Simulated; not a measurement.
# C2H8AlN: single points with varied inputs, part 2 of 2

Gaussian basis; the settings change from run to run.

## (8) r2SCAN50/def2-mTZVPP

Options: high accuracy.

in.yaml reads:

```yaml
crystal:
  periodic: [false, false, false]
  atoms:
    - {symbol: C, position_ang: [-1.307231, 1.350471, -0.569905]}
    - {symbol: Al, position_ang: [-0.611600, -0.073902, 0.581703]}
    - {symbol: C, position_ang: [1.319412, -0.313570, 0.765406]}
    - {symbol: N, position_ang: [0.759216, -1.215094, -0.331447]}
    - {symbol: H, position_ang: [-2.153999, 1.010286, -1.173785]}
    - {symbol: H, position_ang: [-1.664259, 2.198260, 0.024207]}
    - {symbol: H, position_ang: [-0.545612, 1.739204, -1.253080]}
    - {symbol: H, position_ang: [-1.543530, -0.999700, 1.482371]}
    - {symbol: H, position_ang: [2.038665, 0.384962, 0.343661]}
    - {symbol: H, position_ang: [1.790239, -0.907510, 1.544771]}
    - {symbol: H, position_ang: [1.140149, -1.027969, -1.248350]}
    - {symbol: H, position_ang: [0.855549, -2.200638, -0.131450]}
basis:
  gaussian: {orbitals: def2-mTZVPP}
hamiltonian: {xc: {name: r2SCAN50}}
accuracy: high
output: {forces: true}
```

Command:

```sh
dft run in.yaml --threads 2 --pin off --events-out ev --progress --plain --max-ram 4352MiB
```

Log:

```text
Functional definition: r2SCAN50
  name "r2SCAN50"
  cite "Bursch, Neugebauer, Ehlert & Grimme, J. Chem. Phys. 156, 134105 (2022) doi:10.1063/5.0086040"
  cite "Furness, Kaplan, Ning, Perdew & Sun, J. Phys. Chem. Lett. 11, 8208 (2020) doi:10.1021/acs.jpclett.0c02405"
  cite "Furness, Kaplan, Ning, Perdew & Sun, J. Phys. Chem. Lett. 11, 9248 (2020) doi:10.1021/acs.jpclett.0c03077"
  parent r2scan
  parameter a = 0.5
  parameter k0 = 0.174
  parameter k1 = 0.065
  parameter a1 = 4.9479
  exchange = (1 - a)*r2scan_x(k0 = k0, k1 = k1, a1 = a1) + a*exact_x
  correlation = r2scan_c
2795 factors; integrals over basis functions are off by at most 2.1e-8 eV
mean field evaluation 1: about -10282.7524 eV, gradient 5.3e1 eV
mean field evaluation 2: about -10284.1275 eV, gradient 4.6e1 eV
mean field evaluation 4: about -10288.9090 eV, gradient 1.8e0 eV
mean field evaluation 8: about -10288.9648 eV, gradient 9.0e-2 eV
mean field evaluation 16: about -10288.9648 eV, gradient 1.3e-5 eV
mean field -10288.96477836 eV, -378.1124814938 hartree, gradient 5.5e-8 eV, S^2 0.000000; 0 other end points of the search recorded, 0 dependent functions left out
the calculation of the forces begins
reference -10288.96477896 eV, -378.1124815160 hartree; 20, 20 occupied and 104, 104 virtual orbitals, 2795 factors
Total energy: -10288.96477896 eV, -378.1124815160 hartree
Atom 0 at    -1.307231     1.350471    -0.569905 Å, force    -0.051631     0.116250    -0.070366 eV/Å
Atom 1 at    -0.611600    -0.073902     0.581703 Å, force     0.075260    -0.116577    -0.012009 eV/Å
Atom 2 at     1.319412    -0.313570     0.765406 Å, force     0.095421    -0.024864    -0.024263 eV/Å
Atom 3 at     0.759216    -1.215094    -0.331447 Å, force     0.171188    -0.144007    -0.111062 eV/Å
Atom 4 at    -2.153999     1.010286    -1.173785 Å, force     0.211007     0.100456     0.142351 eV/Å
Atom 5 at    -1.664259     2.198260     0.024207 Å, force     0.084663    -0.201263    -0.171351 eV/Å
Atom 6 at    -0.545612     1.739204    -1.253080 Å, force    -0.205103    -0.087542     0.168566 eV/Å
Atom 7 at    -1.543530    -0.999700     1.482371 Å, force     0.093694     0.103144    -0.088866 eV/Å
Atom 8 at     2.038665     0.384962     0.343661 Å, force    -0.188613    -0.198045     0.084161 eV/Å
Atom 9 at     1.790239    -0.907510     1.544771 Å, force    -0.127423     0.129090    -0.219225 eV/Å
Atom 10 at     1.140149    -1.027969    -1.248350 Å, force    -0.139150    -0.084564     0.386777 eV/Å
Atom 11 at     0.855549    -2.200638    -0.131450 Å, force    -0.019314     0.407923    -0.084713 eV/Å
Dipole moment:     0.471407    -0.292716    -0.327630 e Å
```

Wall time 12 s (2 threads of Intel Xeon Platinum 8223CL at 3.00GHz, shared host); peak memory 0.62 GiB.

Largest force 0.420 eV/Å, dipole 3.10 D.

## (9) r2SCAN50/ANO-RCC-VTZP

Set apart from the defaults: charge -1, multiplicity 2, coordinates scaled by 1.12, D4 dispersion, high accuracy, the search for lower states set to off.

in.yaml reads:

```yaml
crystal:
  periodic: [false, false, false]
  atoms:
    - {symbol: C, position_ang: [-1.464099, 1.512527, -0.638294]}
    - {symbol: Al, position_ang: [-0.684992, -0.082771, 0.651508]}
    - {symbol: C, position_ang: [1.477742, -0.351198, 0.857254]}
    - {symbol: N, position_ang: [0.850322, -1.360905, -0.371221]}
    - {symbol: H, position_ang: [-2.412479, 1.131521, -1.314639]}
    - {symbol: H, position_ang: [-1.863970, 2.462051, 0.027111]}
    - {symbol: H, position_ang: [-0.611085, 1.947908, -1.403449]}
    - {symbol: H, position_ang: [-1.728753, -1.119664, 1.660255]}
    - {symbol: H, position_ang: [2.283305, 0.431157, 0.384901]}
    - {symbol: H, position_ang: [2.005068, -1.016411, 1.730143]}
    - {symbol: H, position_ang: [1.276967, -1.151325, -1.398152]}
    - {symbol: H, position_ang: [0.958215, -2.464714, -0.147224]}
basis:
  gaussian: {orbitals: ANO-RCC-VTZP}
total_charge: -1
magnetization: {spin_polarized: true, initial_magnetization: 1}
hamiltonian: {xc: {name: r2SCAN50}, dispersion: d4}
accuracy: high
scf: {lower_state_search: off}
output: {forces: true}
```

Launched as before.

Log:

```text
Functional definition: r2SCAN50
  name "r2SCAN50"
  cite "Bursch, Neugebauer, Ehlert & Grimme, J. Chem. Phys. 156, 134105 (2022) doi:10.1063/5.0086040"
  cite "Furness, Kaplan, Ning, Perdew & Sun, J. Phys. Chem. Lett. 11, 8208 (2020) doi:10.1021/acs.jpclett.0c02405"
  cite "Furness, Kaplan, Ning, Perdew & Sun, J. Phys. Chem. Lett. 11, 9248 (2020) doi:10.1021/acs.jpclett.0c03077"
  parent r2scan
  parameter a = 0.5
  parameter k0 = 0.174
  parameter k1 = 0.065
  parameter a1 = 4.9479
  exchange = (1 - a)*r2scan_x(k0 = k0, k1 = k1, a1 = a1) + a*exact_x
  correlation = r2scan_c
these checks for a lower state are left out or cut short: stability, starts, cluster_reference, orbital_swaps, neighbouring_geometries, increment
4641 factors; integrals over basis functions are off by at most 3.3e-9 eV
mean field evaluation 1: about -10296.1548 eV, gradient 2.0e1 eV
mean field evaluation 2: about -10296.6996 eV, gradient 2.0e1 eV
mean field evaluation 4: about -10298.9848 eV, gradient 1.0e0 eV
mean field evaluation 8: about -10299.1334 eV, gradient 4.4e-1 eV
mean field evaluation 16: about -10299.1754 eV, gradient 8.5e-2 eV
mean field evaluation 32: about -10299.1760 eV, gradient 1.9e-4 eV
mean field -10299.17599917 eV, -378.4877369372 hartree, gradient 8.3e-8 eV, S^2 0.751256; 0 other end points of the search recorded, 0 dependent functions left out
the calculation of the forces begins
reference -10299.17601099 eV, -378.4877373715 hartree; 21, 20 occupied and 215, 216 virtual orbitals, 4641 factors
Total energy: -10299.25386047 eV, -378.4905982872 hartree
Relativity: scalar
Atom 0 at    -1.464099     1.512527    -0.638294 Å, force    -0.576737     1.134600    -0.576524 eV/Å
Atom 1 at    -0.684992    -0.082771     0.651508 Å, force     1.664219    -0.982297    -1.156950 eV/Å
Atom 2 at     1.477742    -0.351198     0.857254 Å, force     0.265664    -0.632115    -0.741223 eV/Å
Atom 3 at     0.850322    -1.360905    -0.371221 Å, force     1.190417    -0.071428     0.325795 eV/Å
Atom 4 at    -2.412479     1.131521    -1.314639 Å, force     2.637799     1.051580     1.845890 eV/Å
Atom 5 at    -1.863970     2.462051     0.027111 Å, force     1.009252    -2.463985    -1.824017 eV/Å
Atom 6 at    -0.611085     1.947908    -1.403449 Å, force    -2.371822    -1.290002     2.137575 eV/Å
Atom 7 at    -1.728753    -1.119664     1.660255 Å, force     0.964363     1.319172    -0.938540 eV/Å
Atom 8 at     2.283305     0.431157     0.384901 Å, force    -2.226245    -2.336266     1.188987 eV/Å
Atom 9 at     2.005068    -1.016411     1.730143 Å, force    -1.455343     1.723112    -2.579605 eV/Å
Atom 10 at     1.276967    -1.151325    -1.398152 Å, force    -1.037967    -0.705276     3.036374 eV/Å
Atom 11 at     0.958215    -2.464714    -0.147224 Å, force    -0.063600     3.252906    -0.717762 eV/Å
Dipole moment:    -0.492418     1.232288     0.839534 e Å
Checks for a lower state left out: stability, starts, cluster_reference, orbital_swaps, neighbouring_geometries, increment
```

It took 7.5 min on 2 threads of Intel Xeon Platinum 8223CL at 3.00GHz, shared host; peak memory 2.2 GiB.

Largest force 3.444 eV/Å, ⟨S²⟩ 0.751.

## (10) All runs side by side

| level | charge | multiplicity | geometry | functions | energy (eV) | time |
| --- | --- | --- | --- | --- | --- | --- |
| B97M-V/ANO-RCC-VTZP | 0 | 1 | relaxed | 236 | -10305.267 | 70 s |
| r2SCANh/STO-3G | 0 | 1 | relaxed, point charge | 32 | -10164.414 | 1.1 s |
| LC-wPBE/def2-mTZVP | -1 | 2 | relaxed | 103 | -10286.033 | 8 s |
| PBE0/x2c-TZVPPall | 0 | 1 | relaxed | 247 | -10299.334 | 6 s |
| PBE0/6-31G* | 0 | 3 | shaken | 80 | -10269.800 | 4.2 s |
| r2SCAN50/6-31++G** | 0 | 1 | relaxed | 128 | -10287.655 | 5.5 s |
| r2SCAN50/def2-mTZVPP | 0 | 1 | relaxed | 124 | -10288.965 | 12 s |
| r2SCAN50/ANO-RCC-VTZP | -1 | 2 | scaled | 236 | -10299.254 | 7.5 min |

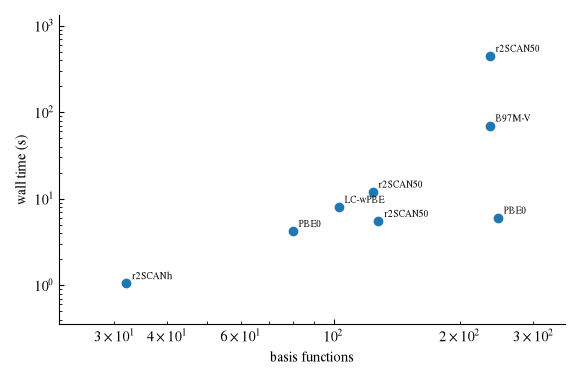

Wall time against the number of basis functions (shared host).

## (11) Outcome

This closing draws on all 2 parts.

| quantity | value |
| --- | --- |
| runs | 8 |
| quickest | r2SCANh/STO-3G, 1.1 s |
| slowest | r2SCAN50/ANO-RCC-VTZP, 7.5 min |
| spread of total energies, same state and geometry | 17.6 eV |
| dipole, same state and geometry | 3.10 to 3.15 D |

**Reading.** r2SCAN50/ANO-RCC-VTZP took 426 times as long as r2SCANh/STO-3G. The jobs differ in tasks and options as well as level. The totals spread over 18 eV; they can't be compared across methods or bases. Some of these runs are scalar-relativistic and others not, which shifts the totals of all-electron atoms past neon by eV; core potentials, where a basis has them, take the core out of the total altogether. At the PBE0-D4/def2-TZVP geometry and in the same state, runs without warnings or point charges leave forces up to 0.42 eV/Å (r2SCAN50/def2-mTZVPP). At that geometry and state the dipole changes by 2 % between the lowest and highest value.
